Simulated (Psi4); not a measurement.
# M06-2X/cc-pVTZ run of NClO (nitrosyl chloride)

Aim: the energy change on altering one bond length of NClO (nitrosyl chloride) at M06-2X/cc-pVTZ, from 2 runs. 

The calculation is run with Psi4 1.11.

21 further runs of the same task are left out: 21 that didn't finish.

**Experimental background.**

NIST CCCBDB quotes, for the gas: dipole moment 1.9 D.

The results are compared with them further down.

## 1. The structure to begin with

The species is NClO (3 atoms), meant as a singlet with charge 0. As SMILES, `O=NCl`. Geometry: relaxed at PBE0-D4/def2-TZVP.

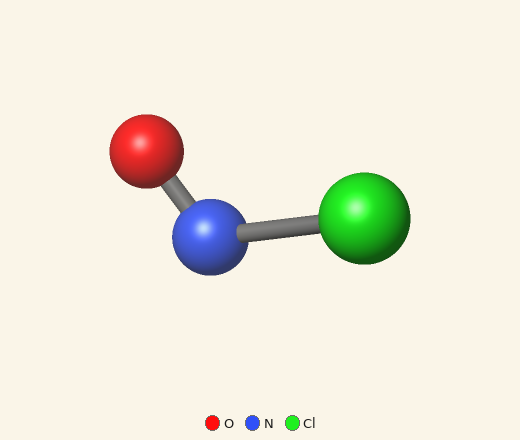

Viewed from a chosen angle; oxygen red, nitrogen blue, chlorine green.

## 2. Energy and gradient at M06-2X/cc-pVTZ

The input, input.json:

```json
{
 "schema_name": "qcschema_input",
 "schema_version": 1,
 "molecule": {
  "schema_name": "qcschema_molecule",
  "schema_version": 2,
  "symbols": ["O", "N", "Cl"],
  "geometry": [1.8898773, -0.63935104, 0.97109246, 0.09836024, -1.1329853, -0.06772778, -1.98823755, 1.77237413, -0.90336468],
  "molecular_charge": 0,
  "molecular_multiplicity": 1,
  "fix_symmetry": "c1",
  "fix_com": true,
  "fix_orientation": true
 },
 "driver": "gradient",
 "model": {
  "method": "m06-2x",
  "basis": "cc-pVTZ"
 },
 "keywords": {
  "reference": "rks",
  "puream": true,
  "e_convergence": 1e-09,
  "d_convergence": 1e-08,
  "scf_type": "pk",
  "dft_radial_points": 99,
  "dft_spherical_points": 590,
  "scf_properties": ["MAYER_INDICES", "WIBERG_LOWDIN_INDICES", "QUADRUPOLE"]
 }
}
```

Launch:

```
$ psi4 --qcschema input.json -n 1 --memory 2200MB
```

stdout:

```text
[...]
  Running in c1 symmetry.
[...]
  Nuclear repulsion =   86.249462504847060
[...]
  Multiplicity = 1
[...]
  Nalpha       = 16
  Nbeta        = 16
[...]
    Number of basis functions: 94
[...]
   @RKS iter   1:  -590.03911361785310   -3.88279e-01   3.76875e-03 DIIS/ADIIS
[...]
   @RKS iter  12:  -590.08891237588978   -3.86535e-12   6.02805e-09 DIIS
[...]
    Orbital Energies [Eh]
    ---------------------
    Doubly Occupied:
       1A   -102.668087     2A    -19.808108     3A    -14.996927
       4A     -9.806229     5A     -7.527530     6A     -7.523037
       7A     -7.522215     8A     -1.447516     9A     -0.934879
      10A     -0.808006    11A     -0.660706    12A     -0.650447
      13A     -0.633510    14A     -0.385105    15A     -0.381610
      16A     -0.360485
[...]
  @RKS Final Energy:  -590.08891237588978
   => Energetics <=
    Nuclear Repulsion Energy =             86.2494625048470596
    One-Electron Energy =                -983.5496017779455542
    Two-Electron Energy =                 327.9464694159105420
    DFT Exchange-Correlation Energy =     -20.7352425187018525
    Empirical Dispersion Energy =           0.0000000000000000
    VV10 Nonlocal Energy =                  0.0000000000000000
    Total Energy =                       -590.0889123758897767
[...]
 Multipole Moments:
 ------------------------------------------------------------------------------------
     Multipole            Electronic (a.u.)      Nuclear  (a.u.)        Total (a.u.)
 ------------------------------------------------------------------------------------
 L = 1.  Multiply by 2.5417464519 to convert [e a0] to [Debye]
 Dipole X            :         18.4948159          -17.9924983            0.5023177
 Dipole Y            :        -17.5629625           17.0846548           -0.4783077
 Dipole Z            :          8.2875013           -8.0625543            0.2249470
 Magnitude           :                                                    0.7291793
 L = 2.  Multiply by 1.3450342976 to convert [e a0^2] to [Debye ang]
 Quadrupole XX       :       -113.6546935           95.8433183          -17.8113753
 Quadrupole XY       :         70.4842659          -70.3527586            0.1315073
[...]
  -Total Gradient:
     Atom            X                  Y                   Z
    ------   -----------------  -----------------  -----------------
       1        0.005392320652    -0.000918780920     0.002868164920
       2       -0.004190053300     0.001303858965    -0.002165237615
       3       -0.001215405771    -0.000378344978    -0.000709432252
[...]
```

The result, in JSON:

```text
{
 "driver": "gradient",
 "model": {
  "method": "m06-2x",
  "basis": "cc-pVTZ"
 },
 "success": true,
 "return_result": [0.005392320652293003, -0.0009187809203613784, 0.0028681649202626502, -0.004190053300184404, 0.0013038589649804616, -0.002165237614618648, -0.0012154057711020738, -0.0003783449776117234, -0.0007094322516386416],
 "properties": {
  "calcinfo_nbasis": 94,
  "calcinfo_nmo": 94,
  "calcinfo_nalpha": 16,
  "calcinfo_nbeta": 16,
  "calcinfo_natom": 3,
  "nuclear_repulsion_energy": 86.24946250484706,
  "return_energy": -590.0889123758898,
  "return_gradient": [0.005392320652293003, -0.0009187809203613784, 0.0028681649202626502, -0.004190053300184404, 0.0013038589649804616, -0.002165237614618648, -0.0012154057711020738, -0.0003783449776117234, -0.0007094322516386416],
  "scf_one_electron_energy": -983.5496017779456,
  "scf_two_electron_energy": 327.94646941591054,
  "scf_xc_energy": -20.735242518701853,
  "scf_dipole_moment": [0.5023176648465082, -0.4783076669812374, 0.2249469639462749],
  "scf_total_energy": -590.0889123758898,
  "scf_total_gradient": [0.005392320652293003, -0.0009187809203613784, 0.0028681649202626502, -0.004190053300184404, 0.0013038589649804616, -0.002165237614618648, -0.0012154057711020738, -0.0003783449776117234, -0.0007094322516386416],
  "scf_iterations": 12
 }
}
```

It took 27 s on 1 thread of Intel Xeon Platinum 8488C (Sapphire Rapids), shared host; peak memory 1.1 GiB.

## 3. The distorted shape, same level

The input, job.in:

```
memory 2200 mb

molecule {
  O      4.39374741    -4.12571622     1.97383783
  N      2.60223035    -4.61935047     0.93501759
  Cl    -1.98823755     1.77237413    -0.90336468
  units au
  symmetry c1
  no_reorient
  no_com
}

set globals {
  basis cc-pVTZ
  reference rks
  puream true
  e_convergence 1e-09
  d_convergence 1e-08
  scf_type pk
  dft_radial_points 99
  dft_spherical_points 590
}

gradient("m06-2x")
```

Launch:

```
$ psi4 job.in job.out -n 1
```

job.out:

```text
[...]
  Running in c1 symmetry.
[...]
  Nuclear repulsion =   55.886660820285606
[...]
  Multiplicity = 1
[...]
  Nalpha       = 16
  Nbeta        = 16
[...]
    Number of basis functions: 94
[...]
   @RKS iter   1:  -589.79539768861468   -4.49624e-01   4.97135e-03 ADIIS/DIIS
[...]
   @RKS iter  30:  -589.96995154566878   -7.95808e-13   3.31408e-09 DIIS
[...]
    Orbital Energies [Eh]
    ---------------------
    Doubly Occupied:
       1A   -102.580472     2A    -19.947626     3A    -15.083392
       4A     -9.718199     5A     -7.439520     6A     -7.434929
       7A     -7.434750     8A     -1.548524     9A     -0.923016
      10A     -0.791064    11A     -0.746540    12A     -0.743805
      13A     -0.711206    14A     -0.299576    15A     -0.297926
      16A     -0.271231
[...]
  @RKS Final Energy:  -589.96995154566878
   => Energetics <=
    Nuclear Repulsion Energy =             55.8866608202856057
    One-Electron Energy =                -922.9261016040376262
    Two-Electron Energy =                 297.7385882256592140
    DFT Exchange-Correlation Energy =     -20.6690989875758966
    Empirical Dispersion Energy =           0.0000000000000000
    VV10 Nonlocal Energy =                  0.0000000000000000
    Total Energy =                       -589.9699515456687777
[...]
 Multipole Moments:
 ------------------------------------------------------------------------------------
     Multipole            Electronic (a.u.)      Nuclear  (a.u.)        Total (a.u.)
 ------------------------------------------------------------------------------------
 L = 1.  Multiply by 2.5417464519 to convert [e a0] to [Debye]
 Dipole X            :        -17.0495913           19.5655534            2.5159620
 Dipole Y            :         32.3122478          -35.2108228           -2.8985750
 Dipole Z            :         -5.9060139            6.9786262            1.0726123
 Magnitude           :                                                    3.9852602
[...]
  -Total Gradient:
     Atom            X                  Y                   Z
    ------   -----------------  -----------------  -----------------
       1        0.075259384695     0.018833475326     0.043434826359
       2       -0.070367244157    -0.024917993917    -0.041397418783
       3       -0.004894716610     0.006076179114    -0.002039721854
[...]
```

Run time: 27 s. Hardware: 1 thread of Intel Xeon Platinum 8488C (Sapphire Rapids), shared host; peak memory 1.3 GiB.

## 4. Outcome

At M06-2X/cc-pVTZ:

```
                                                          quantity          value
                                         first shape: total energy  -590.08891 Eh
                                        first shape: dipole moment         1.85 D
                                          first shape: HOMO energy       -9.81 eV
                                          first shape: LUMO energy       -2.29 eV
                                        first shape: HOMO–LUMO gap        7.52 eV
                             first shape: largest force on an atom     0.318 eV/Å
                                     distorted shape: total energy  -589.96995 Eh
                                    distorted shape: dipole moment        10.13 D
                                      distorted shape: HOMO energy       -7.38 eV
                                      distorted shape: LUMO energy       -5.63 eV
                                    distorted shape: HOMO–LUMO gap        1.75 eV
                         distorted shape: largest force on an atom     4.572 eV/Å
energy change with the N2–Cl3 bond stretched from 1.944 to 4.276 Å       3.237 eV
```

One bond (distorted shape) is far stretched, which a spin-restricted single reference describes badly; a broken-symmetry solution may lie lower. With the N2–Cl3 bond stretched from 1.944 to 4.276 Å the energy rises by 3.24 eV (312 kJ/mol). The first shape isn't relaxed at this level, so the change isn't measured from a minimum. A restricted reference can't describe the breaking bond well at this length. The largest force (first shape) is 0.32 eV/Å: the shape isn't a stationary point for this species at this level. Experiment gives 1.90 D for the dipole moment (NIST CCCBDB), so the computed value is 0.05 D (2.5 %) too low.
